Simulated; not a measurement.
Y₂H₂C

Input

```
crystal:
  lattice:
    - [3.4728189856, 0.0, 0.0]
    - [-1.7364094928, 3.0075494643, 0.0]
    - [0.0, 0.0, 5.9973]
  atoms:
    - { symbol: "Y", position: [0.3333333333, 0.6666666667, 0.2265] }
    - { symbol: "Y", position: [0.6666666667, 0.3333333333, 0.7735] }
    - { symbol: H, position: [0.3333333333, 0.6666666667, 0.607] }
    - { symbol: H, position: [0.6666666667, 0.3333333333, 0.393] }
    - { symbol: C, position: [0.0, 0.0, 0.0] }
basis:
  ecutwfc: 420
kpoints:
  mp_grid: { grid: [18, 18, 8] }
hamiltonian:
  xc: pbesol
scf:
  occupations: { method: gaussian, width: 0.15 }
output:
  forces: true
  stress: true
  eigenvalues: true
  write_density: true
  write_potential: true
  elf: true
  volumetric_format: npy
```

Launched as:

```sh
dft run input.yaml --threads 1 --pin off --max-ram 2560MiB --backend cpu --events-out ev --progress --plain --runs-dir out
```

Below, planes, directions and counts refer to the conventional cell (a = 3.47 Å, b = 3.47 Å, c = 6.00 Å, α = 90.00°, β = 90.00°, γ = 120.00°).

Space group P-3m1; changed on purpose from its base cell (strain -0.050 along x and y, +0.000 along z, atoms carried along); computed pressure about 10 GPa in this cell.

Level of theory: DFT PBEsol, scalar-relativistic, plane waves, PAW.

The density is the valence pseudo-density of a PAW calculation; it isn't the true density close to the nuclei.

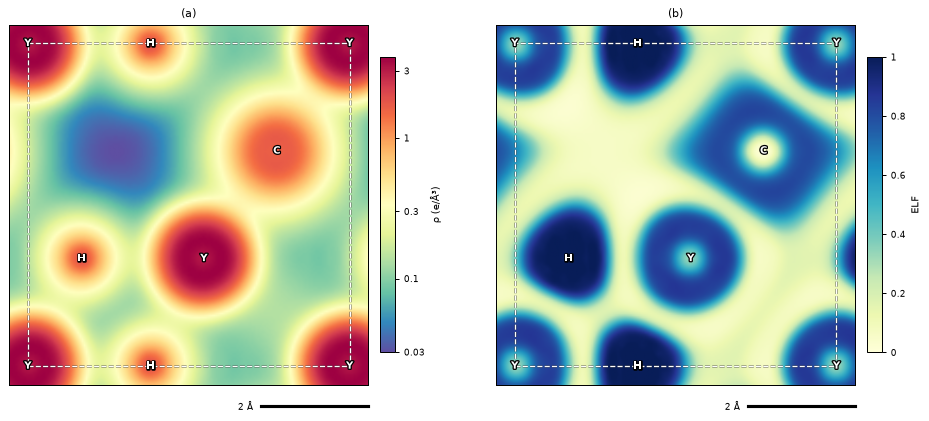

Figure 1. (a) valence charge density (pseudo); (b) electron localisation function on the (110) plane of the conventional cell.

Q: What does the map show?

A:
- Atoms in the plane: Y, H and C.
- Y–H (2.24 Å): ρ at the midpoint is about 0.37 e/Å³; the ELF climbs to about 1 towards the hydrogen.
- Y–C (2.42 Å): ρ at the midpoint is about 0.39 e/Å³; the ELF peaks at about 0.80 in the valence shell of C, 0.7 Å from its nucleus, and is about 0.20 at the midpoint (no shared electron pair shows on this line).
- Y–H (2.28 Å): the density is about 0.31 e/Å³ at the midpoint; the ELF climbs to about 1 towards the hydrogen.
- Between the atoms the lowest density in this plane is 0.03 e/Å³.
- The features right at Y lie inside the PAW spheres, where the map follows smoothed inner orbitals and isn't to be read closely.

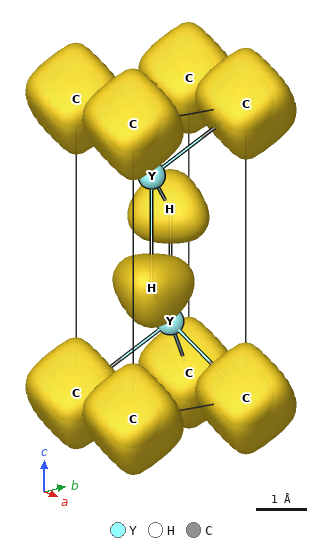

Figure 2. Isosurface of the ELF at 0.75 (yellow), seen slightly off an axis. Only the valence region is drawn (cores and ρ < 0.01 e/Å³ removed). Sticks mark near contacts.

Q: Identify the bonds, lone pairs and shells in this picture.

A: The surface consists of two regions around hydrogen nuclei and one region wrapped around C (its valence shell), counted in one cell of 5 atoms. Any copies at cell faces, edges or corners count once.

Q: Does the calculation give a band gap?

A: It is gapless in this calculation (a metal or semimetal).

Time and hardware: the PBEsol single point behind this (5 atoms in its input) took 18 s (wall time) on one thread of Arm Neoverse V2, with a peak memory of 0.5 GiB. The host was shared, so the time is rough. The program was a development build.
